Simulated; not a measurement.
# AlMgH (singlet): correlated methods under varied settings at angle Mg2–Al1–H3 = 160.0°

What do other methods and options give for AlMgH (singlet) at this geometry, and how long do they take?

Method: the settings change from run to run; program: unnamed code, Gaussian basis.

12 further runs of the same task are left out: 5 that didn't finish, 7 set aside as unsound or not needed.

### Step 1. The geometry

The geometry derives from a PBE0/def2-TZVP stationary point (not a proven minimum). One angle is set to the value named; bond lengths are kept.

3 atoms, charge 0, spin multiplicity 1.

Atoms are counted from 1 here; the program's logs count them from 0.

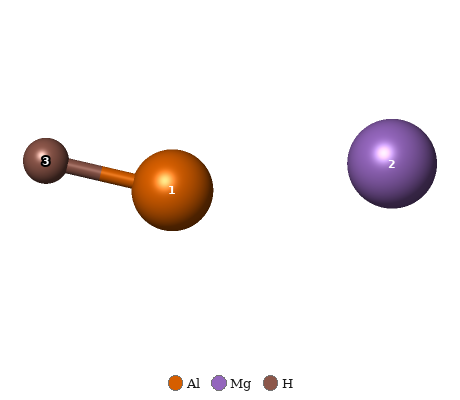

The structure; aluminium orange, magnesium purple, hydrogen brown; atoms are numbered from 1 in the order of the file.

### Step 2. CCSDT(Q) on RHF/def2-SVP

The input, in.yaml:

```yaml
crystal:
  periodic: [false, false, false]
  atoms:
    - {symbol: Al, position_ang: [0.000000, 0.179941, 0.438453]}
    - {symbol: Mg, position_ang: [0.000000, -1.915250, -1.556137]}
    - {symbol: H, position_ang: [0.000000, 1.735310, 1.117684]}
basis:
  gaussian: {orbitals: def2-SVP}
magnetization: {spin_polarized: false}
hamiltonian: {pseudopotentials: {relativity: scalar}}
correlation: {method: ccsdt_q, electrons: outside_noble_gas}
scf: {lower_state_search: off}
```

Command:

```bash
> dft run in.yaml --threads 1 --pin off --events-out ev --progress --plain --max-ram 2393MiB
```

What it wrote, shortened:

```text
Functional definition: HF
  name "HF"
  cite "Fock, Z. Phys. 61, 126 (1930) doi:10.1007/BF01340294"
  parent pbe
[...]
599 factors; integrals over basis functions are off by at most 1.8e-7 eV
[...]
mean field -12042.67660244 eV, -442.5602023203 hartree, gradient 1.4e-6 eV, S^2 0.000000; 0 other end points of the search recorded, 0 dependent functions left out
10 core orbitals not correlated: weight in the atoms' cores, before any rotation towards them, 1.000 or more for the frozen orbitals, at most 0.000 for the correlated occupied ones
reference -12042.67660244 eV, -442.5602023203 hartree; 3, 3 occupied and 28, 28 virtual orbitals, 599 factors
second order -2.13466182 eV of doubles, -0.00000000 eV of singles
cycle   1  -2.66887805 eV  change   -5.3e-1 eV  update   9.8e-2
[...]
cycle  22  -3.10653098 eV  change    8.2e-8 eV  update   1.2e-7
perturbative correction -0.00505772 eV, -0.0001858677 hartree
Total energy: -12045.78819114 eV, -442.6745510957 hartree
Relativity: scalar
Checks for a lower state left out: stability, starts, cluster_reference, orbital_swaps, neighbouring_geometries, increment
```

Run time: 1.4 s. Hardware: 1 thread of Arm Neoverse V1, shared host.

From the report: correlation -3.1116 eV; T1 0.027; largest double amplitude 0.16.

### Step 3. NEVPT2(2,7)/def2-SVP

The input, in.yaml:

```yaml
crystal:
  periodic: [false, false, false]
  atoms:
    - {symbol: Al, position_ang: [0.000000, 0.179941, 0.438453]}
    - {symbol: Mg, position_ang: [0.000000, -1.915250, -1.556137]}
    - {symbol: H, position_ang: [0.000000, 1.735310, 1.117684]}
basis:
  gaussian: {orbitals: def2-SVP}
hamiltonian: {pseudopotentials: {relativity: none}}
correlation: {method: sc_nevpt2, electrons: outside_noble_gas, active_space: {window: {electrons: 2, orbitals: 7}}}
output: {forces: true}
```

Same command.

What it wrote, shortened:

```text
Functional definition: HF
  name "HF"
  cite "Fock, Z. Phys. 61, 126 (1930) doi:10.1007/BF01340294"
  parent pbe
[...]
355 factors; integrals over basis functions are off by at most 1.1e-3 eV
[...]
mean field -12024.23232157 eV, -441.8823875001 hartree, gradient 9.8e-7 eV, S^2 0.000000; 4 other end points of the search recorded, 0 dependent functions left out; unrestricted orbitals would lower it
reference -12024.23232157 eV, -441.8823875001 hartree; 13, 13 occupied and 28, 28 virtual orbitals, 355 factors
state -12025.08307951 eV, -441.9136522778 hartree
state -12025.08307951 eV, -441.9136522778 hartree; corrected -12026.62479322 eV, -441.9703092116 hartree
[...]
Total energy: -12026.62479322 eV, -441.9703092116 hartree
Atom 0 at     0.000000     0.179941     0.438453 Å, force     0.000000     0.897383     1.432698 eV/Å
Atom 1 at     0.000000    -1.915250    -1.556137 Å, force    -0.000000    -0.447076    -0.770908 eV/Å
Atom 2 at     0.000000     1.735310     1.117684 Å, force    -0.000000    -0.450306    -0.661790 eV/Å
Dipole moment:     0.000000     0.172390     0.324205 e Å
```

Wall time 8 s (1 thread of Arm Neoverse V1, shared host).

From the report: 37 determinants; active occupations 1.83, 0.07, 0.06, 0.03, 0.00, 0.00, 0.00.

### Step 4. CCSD on RHF/6-31G

The input, in.yaml:

```yaml
crystal:
  periodic: [false, false, false]
  atoms:
    - {symbol: Al, position_ang: [0.000000, 0.179941, 0.438453]}
    - {symbol: Mg, position_ang: [0.000000, -1.915250, -1.556137]}
    - {symbol: H, position_ang: [0.000000, 1.735310, 1.117684]}
basis:
  gaussian: {orbitals: 6-31G}
magnetization: {spin_polarized: false}
correlation: {method: ccsd, electrons: outside_noble_gas}
scf: {lower_state_search: off}
```

Launched as before.

What it wrote, shortened:

```text
Functional definition: HF
  name "HF"
  cite "Fock, Z. Phys. 61, 126 (1930) doi:10.1007/BF01340294"
  parent pbe
[...]
302 factors; integrals over basis functions are off by at most 1.5e-4 eV
[...]
mean field -12027.36921730 eV, -441.9976662923 hartree, gradient 8.7e-6 eV, S^2 0.000000; 0 other end points of the search recorded, 0 dependent functions left out
10 core orbitals not correlated: weight in the atoms' cores, before any rotation towards them, 1.000 or more for the frozen orbitals, at most 0.000 for the correlated occupied ones
reference -12027.36921730 eV, -441.9976662923 hartree; 3, 3 occupied and 15, 15 virtual orbitals, 302 factors
second order -1.39410429 eV of doubles, -0.00000000 eV of singles
cycle   1  -1.86830918 eV  change   -4.7e-1 eV  update   9.9e-2
[...]
cycle  14  -2.22799033 eV  change   -1.3e-7 eV  update   2.6e-6
Total energy: -12029.59720763 eV, -442.0795434267 hartree
Checks for a lower state left out: stability, starts, cluster_reference, orbital_swaps, neighbouring_geometries, increment
```

Run time: 0.21 s. Hardware: 1 thread of Arm Neoverse V1, shared host.

From the report: correlation -2.2280 eV; T1 0.022; largest double amplitude 0.14.

### Step 5. NEVPT4(SD)(4,3)/6-31G

Edit in.yaml of step 4 so:

```diff
@@ -7,5 +7,4 @@
 basis:
-  gaussian: {orbitals: 6-31G}
-magnetization: {spin_polarized: false}
-correlation: {method: ccsd, electrons: outside_noble_gas}
+  gaussian: {orbitals: 6-31G, fitting: {mean_field: def2-universal-jkfit}}
+correlation: {method: fic_nevpt4_sd, electrons: valence, active_space: {window: {electrons: 4, orbitals: 3}}}
 scf: {lower_state_search: off}
```

Launched as before.

What it wrote:

```text
Functional definition: HF
  name "HF"
  cite "Fock, Z. Phys. 61, 126 (1930) doi:10.1007/BF01340294"
  parent pbe
  exchange = exact_x
  correlation = 0
these checks for a lower state are left out or cut short: stability, starts, cluster_reference, orbital_swaps, neighbouring_geometries, increment
258 factors; integrals over basis functions are off by at most 1.1e-1 eV
mean field evaluation 1: about -12027.0051 eV, gradient 6.3e0 eV
mean field evaluation 2: about -12027.3296 eV, gradient 1.6e0 eV
mean field evaluation 4: about -12027.3681 eV, gradient 1.5e-1 eV
mean field -12027.36931297 eV, -441.9976698079 hartree, gradient 2.4e-6 eV, S^2 0.000000; 0 other end points of the search recorded, 0 dependent functions left out
reference -12027.36931297 eV, -441.9976698079 hartree; 13, 13 occupied and 15, 15 virtual orbitals, 258 factors
state -12027.78546953 eV, -442.0129632792 hartree
state -12027.78546953 eV, -442.0129632792 hartree; corrected -12029.45664952 eV, -442.0743780114 hartree
Total energy: -12029.45664952 eV, -442.0743780114 hartree
Checks for a lower state left out: stability, starts, cluster_reference, orbital_swaps, neighbouring_geometries, increment
```

Wall time 0.33 s (1 thread of Arm Neoverse V1, shared host).

From the report: 9 determinants; active occupations 2.00, 1.83, 0.17.

### Step 6. NEVPT4(SD)(2,2)/6-31G

The input, in.yaml:

```yaml
crystal:
  periodic: [false, false, false]
  atoms:
    - {symbol: Al, position_ang: [0.000000, 0.179941, 0.438453]}
    - {symbol: Mg, position_ang: [0.000000, -1.915250, -1.556137]}
    - {symbol: H, position_ang: [0.000000, 1.735310, 1.117684]}
basis:
  gaussian: {orbitals: 6-31G, point_charges: [{charge: 0.50, position_ang: [4.334, -0.441, -0.322]}]}
correlation: {method: fic_nevpt4_sd, electrons: valence, active_space: {window: {electrons: 2, orbitals: 2}}}
```

Same command.

What it wrote:

```text
Functional definition: HF
  name "HF"
  cite "Fock, Z. Phys. 61, 126 (1930) doi:10.1007/BF01340294"
  parent pbe
  exchange = exact_x
  correlation = 0
302 factors; integrals over basis functions are off by at most 1.5e-4 eV
mean field evaluation 1: about -12026.9149 eV, gradient 6.3e0 eV
mean field evaluation 2: about -12026.9222 eV, gradient 6.3e0 eV
mean field evaluation 4: about -12027.2764 eV, gradient 5.6e-1 eV
mean field evaluation 8: about -12027.2842 eV, gradient 5.4e-3 eV
mean field evaluation 16: about -12027.0540 eV, gradient 2.0e0 eV
mean field -12027.28419671 eV, -441.9945418429 hartree, gradient 2.2e-6 eV, S^2 0.000000; 2 other end points of the search recorded, 0 dependent functions left out; unrestricted orbitals would lower it
reference -12027.28419671 eV, -441.9945418429 hartree; 13, 13 occupied and 15, 15 virtual orbitals, 302 factors
state -12027.71789293 eV, -442.0104798853 hartree
state -12027.71789293 eV, -442.0104798853 hartree; corrected -12029.47417911 eV, -442.0750222118 hartree
Total energy: -12029.47417911 eV, -442.0750222118 hartree
```

Run time: 0.54 s. Hardware: 1 thread of Arm Neoverse V1, shared host.

From the report: 4 determinants; active occupations 1.97, 0.03.

### Step 7. BCCD(T) on RHF/STO-3G

The input, in.yaml:

```yaml
crystal:
  periodic: [false, false, false]
  atoms:
    - {symbol: Al, position_ang: [0.000000, 0.179941, 0.438453]}
    - {symbol: Mg, position_ang: [0.000000, -1.915250, -1.556137]}
    - {symbol: H, position_ang: [0.000000, 1.735310, 1.117684]}
basis:
  gaussian: {orbitals: STO-3G}
magnetization: {spin_polarized: false}
correlation: {method: bccd_t, electrons: all}
```

The command is unchanged.

What it wrote, shortened:

```text
Functional definition: HF
  name "HF"
  cite "Fock, Z. Phys. 61, 126 (1930) doi:10.1007/BF01340294"
  parent pbe
[...]
187 factors; integrals over basis functions are off by at most 1.3e-4 eV
[...]
mean field -11877.67069533 eV, -436.4963470791 hartree, gradient 2.0e-6 eV, S^2 0.000000; 0 other end points of the search recorded, 0 dependent functions left out
reference -11877.67069533 eV, -436.4963470791 hartree; 13, 13 occupied and 6, 6 virtual orbitals, 187 factors
second order -1.98468558 eV of doubles, -0.00000000 eV of singles
cycle   1  -2.46780840 eV  change   -4.8e-1 eV  update   8.2e-2
[...]
cycle   9  -2.83735704 eV  change   -1.9e-6 eV  update   2.7e-5
perturbative correction -0.04628606 eV, -0.0017009813 hartree
Total energy: -11880.55433844 eV, -436.6023190085 hartree
```

Wall time 0.24 s (1 thread of Arm Neoverse V1, shared host).

From the report: correlation -2.8836 eV; largest double amplitude 0.11.

### Step 8. CASSCF(4,4)/STO-3G

Edit in.yaml of step 7 so:

```diff
@@ -8,3 +8,3 @@
   gaussian: {orbitals: STO-3G}
-magnetization: {spin_polarized: false}
-correlation: {method: bccd_t, electrons: all}
+correlation: {active_space: {window: {electrons: 4, orbitals: 4}}}
+output: {forces: true}
```

The command is unchanged.

What it wrote, shortened:

```text
Functional definition: HF
  name "HF"
  cite "Fock, Z. Phys. 61, 126 (1930) doi:10.1007/BF01340294"
  parent pbe
[...]
187 factors; integrals over basis functions are off by at most 1.3e-4 eV
[...]
mean field -11877.67069533 eV, -436.4963470791 hartree, gradient 2.0e-6 eV, S^2 0.000000; 0 other end points of the search recorded, 0 dependent functions left out
reference -11877.67069533 eV, -436.4963470791 hartree; 13, 13 occupied and 6, 6 virtual orbitals, 187 factors
state -11878.56123264 eV, -436.5290737215 hartree
[...]
Total energy: -11878.56123264 eV, -436.5290737215 hartree
Atom 0 at     0.000000     0.179941     0.438453 Å, force     0.000000     1.652820     1.485109 eV/Å
Atom 1 at     0.000000    -1.915250    -1.556137 Å, force    -0.000000    -0.386733    -0.608479 eV/Å
Atom 2 at     0.000000     1.735310     1.117684 Å, force    -0.000000    -1.266088    -0.876629 eV/Å
Dipole moment:     0.000000    -0.220014    -0.073164 e Å
```

It took 0.39 s on 1 thread of Arm Neoverse V1, shared host.

From the report: 36 determinants; active occupations 1.97, 1.94, 0.05, 0.04.

### Step 9. MRCISD+Q(relaxed)(10,7)/6-31G

Edit in.yaml of step 8 so:

```diff
@@ -7,4 +7,4 @@
 basis:
-  gaussian: {orbitals: STO-3G}
-correlation: {active_space: {window: {electrons: 4, orbitals: 4}}}
-output: {forces: true}
+  gaussian: {orbitals: 6-31G}
+correlation: {method: fic_mrcisd_q_relaxed, electrons: all, active_space: {window: {electrons: 10, orbitals: 7}}}
+scf: {lower_state_search: full}
```

Launched as before.

What it wrote, shortened:

```text
Functional definition: HF
  name "HF"
  cite "Fock, Z. Phys. 61, 126 (1930) doi:10.1007/BF01340294"
  parent pbe
[...]
302 factors; integrals over basis functions are off by at most 1.5e-4 eV
[...]
mean field -12027.36921730 eV, -441.9976662923 hartree, gradient 8.7e-6 eV, S^2 0.000000; 4 other end points of the search recorded, 0 dependent functions left out; unrestricted orbitals would lower it
reference -12027.36921730 eV, -441.9976662923 hartree; 13, 13 occupied and 15, 15 virtual orbitals, 302 factors
state -12028.24474801 eV, -442.0298414523 hartree
contracted CI cycle   1: correlation -0.00000000 eV, -0.0000000000 hartree, residual 7.30e0 eV
contracted CI cycle   2: correlation -1.21263309 eV, -0.0445634442 hartree, residual 2.95e0 eV
contracted CI cycle   3: correlation -1.38748449 eV, -0.0509891144 hartree, residual 1.17e0 eV
contracted CI cycle   4: correlation -1.42725179 eV, -0.0524505357 hartree, residual 7.56e-1 eV
[...]
contracted CI cycle   7: correlation -1.45686968 eV, -0.0535389734 hartree, residual 2.38e-1 eV
contracted CI cycle   8: correlation -1.45871595 eV, -0.0536068225 hartree, residual 1.34e-1 eV
contracted CI cycle   9: correlation -1.45919727 eV, -0.0536245106 hartree, residual 7.11e-2 eV
contracted CI cycle  10: correlation -1.45933008 eV, -0.0536293911 hartree, residual 3.49e-2 eV
contracted CI cycle  11: correlation -1.45936002 eV, -0.0536304917 hartree, residual 1.58e-2 eV
contracted CI cycle  12: correlation -1.45936643 eV, -0.0536307271 hartree, residual 8.12e-3 eV
contracted CI cycle  13: correlation -1.45936822 eV, -0.0536307930 hartree, residual 4.45e-3 eV
contracted CI cycle  14: correlation -1.45936885 eV, -0.0536308162 hartree, residual 2.80e-3 eV
contracted CI cycle  15: correlation -1.45936908 eV, -0.0536308244 hartree, residual 1.68e-3 eV
state -12028.24474801 eV, -442.0298414523 hartree; corrected -12029.85624889 eV, -442.0890630174 hartree
WARN: 2 active orbitals are nearly empty or full. The corrections depend on them more than the energy does, and are more stable in an active space without them
Total energy: -12029.85624889 eV, -442.0890630174 hartree
```

Wall time 3 s (1 thread of Arm Neoverse V1, shared host).

From the report: 441 determinants; active occupations 2.00, 2.00, 2.00, 1.97, 1.82, 0.18, 0.03. The report marks this result as in doubt.

### Step 10. CASSCF(2,9)/def2-SVP

The input, in.yaml:

```yaml
crystal:
  periodic: [false, false, false]
  atoms:
    - {symbol: Al, position_ang: [0.000000, 0.179941, 0.438453]}
    - {symbol: Mg, position_ang: [0.000000, -1.915250, -1.556137]}
    - {symbol: H, position_ang: [0.000000, 1.735310, 1.117684]}
basis:
  gaussian: {orbitals: def2-SVP}
correlation: {active_space: {window: {electrons: 2, orbitals: 9}}}
```

The command is unchanged.

What it wrote:

```text
Functional definition: HF
  name "HF"
  cite "Fock, Z. Phys. 61, 126 (1930) doi:10.1007/BF01340294"
  parent pbe
  exchange = exact_x
  correlation = 0
355 factors; integrals over basis functions are off by at most 1.1e-3 eV
mean field evaluation 1: about -12023.8004 eV, gradient 7.2e0 eV
mean field evaluation 2: about -12023.8054 eV, gradient 7.2e0 eV
mean field evaluation 4: about -12024.2209 eV, gradient 6.5e-1 eV
mean field evaluation 8: about -12024.2323 eV, gradient 8.7e-3 eV
mean field evaluation 16: about -12023.0544 eV, gradient 9.1e0 eV
mean field evaluation 32: about -12021.6241 eV, gradient 1.8e0 eV
mean field -12024.23232157 eV, -441.8823875001 hartree, gradient 9.8e-7 eV, S^2 0.000000; 4 other end points of the search recorded, 0 dependent functions left out
reference -12024.23232157 eV, -441.8823875001 hartree; 13, 13 occupied and 28, 28 virtual orbitals, 355 factors
state -12025.08632872 eV, -441.9137716842 hartree
Total energy: -12025.08632872 eV, -441.9137716842 hartree
```

It took 13 s on 1 thread of Arm Neoverse V1, shared host.

From the report: 81 determinants; active occupations 1.83, 0.07, 0.06, 0.03, 0.00, 0.00, 0.00, 0.00, 0.00.

### Step 11. The runs in one table

Where basis and cores are those of an earlier FCI/6-31G run (-12029.6500 eV), and the state is the same kind, the miss against it is given. † marks a result that the program doubts.

| level | correlated | functions | energy (eV) | from FCI (meV) | time |
| --- | --- | --- | --- | --- | --- |
| CCSDT(Q) on RHF/def2-SVP (relativity set) | outside noble gas | 41 | -12045.7882 |  | 1.4 s |
| NEVPT2(2,7)/def2-SVP | outside noble gas | 41 | -12026.6248 |  | 8 s |
| CCSD on RHF/6-31G | outside noble gas | 28 | -12029.5972 | 52.8 | 0.21 s |
| NEVPT4(SD)(4,3)/6-31G | valence | 28 | -12029.4566 |  | 0.33 s |
| NEVPT4(SD)(2,2)/6-31G (beside a point charge) | valence | 28 | -12029.4742 |  | 0.54 s |
| BCCD(T) on RHF/STO-3G | all | 19 | -11880.5543 |  | 0.24 s |
| CASSCF(4,4)/STO-3G |  | 19 | -11878.5612 |  | 0.39 s |
| MRCISD+Q(relaxed)(10,7)/6-31G † | all | 28 | -12029.8562 |  | 3 s |
| CASSCF(2,9)/def2-SVP |  | 41 | -12025.0863 |  | 13 s |

### Step 12. Outcome

| quantity | value |
| --- | --- |
| runs | 9 |
| quickest | CCSD on RHF/6-31G, 0.21 s |
| slowest | CASSCF(2,9)/def2-SVP, 13 s |

What this shows: Total energies in different bases, with other cores or another treatment of relativity can't be set against each other. CASSCF(2,9)/def2-SVP took 62 times as long as CCSD on RHF/6-31G; the jobs differ in more than the method.
